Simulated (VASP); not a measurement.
# The band structure of LaRu₂Si₂, by element

LaRu₂Si₂, tetragonal, space group I4/mmm (No. 139), with a = 4.104 Å and c = 9.678 Å. Calculated in VASP with the PBEsol functional (8 × 8 × 8 k-points). The size of the dots shows how much of each state lies on each element, as shares of the weight projected on atoms.

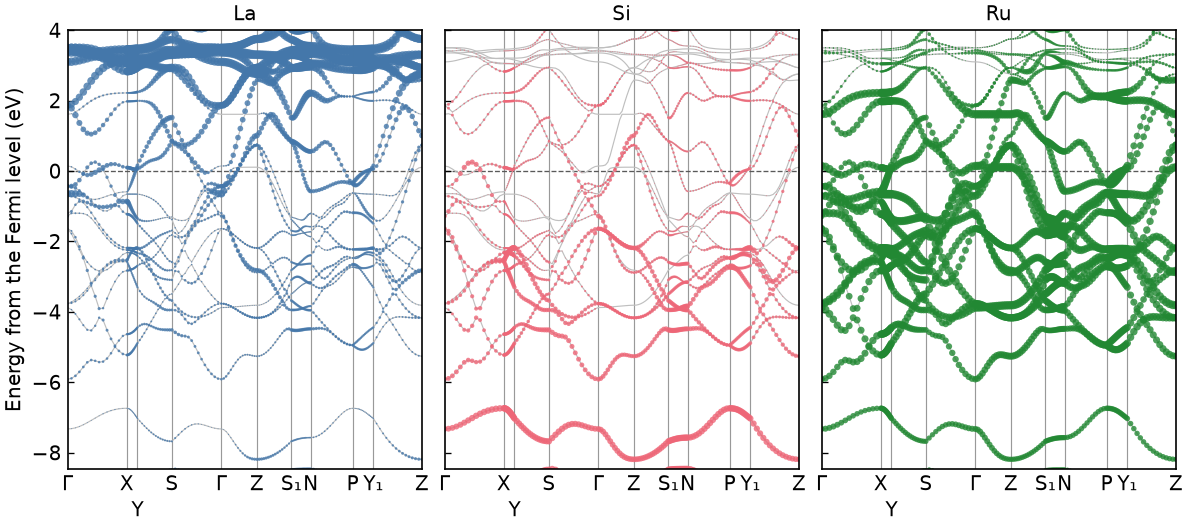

Within 0.3 eV of the Fermi level the states on these lines have 75 % of their weight on Ru, 16 % on La and 8 % on Si. Spin–orbit coupling isn't included.

Measured cost: 2.1 min on 4 MPI ranks of Intel Xeon Platinum 8488C (Sapphire Rapids), shared host (VASP, SCF and bands, PBEsol, LaSi2Ru2, 5 atoms, k-mesh 8×8×8, cutoff 400 eV).
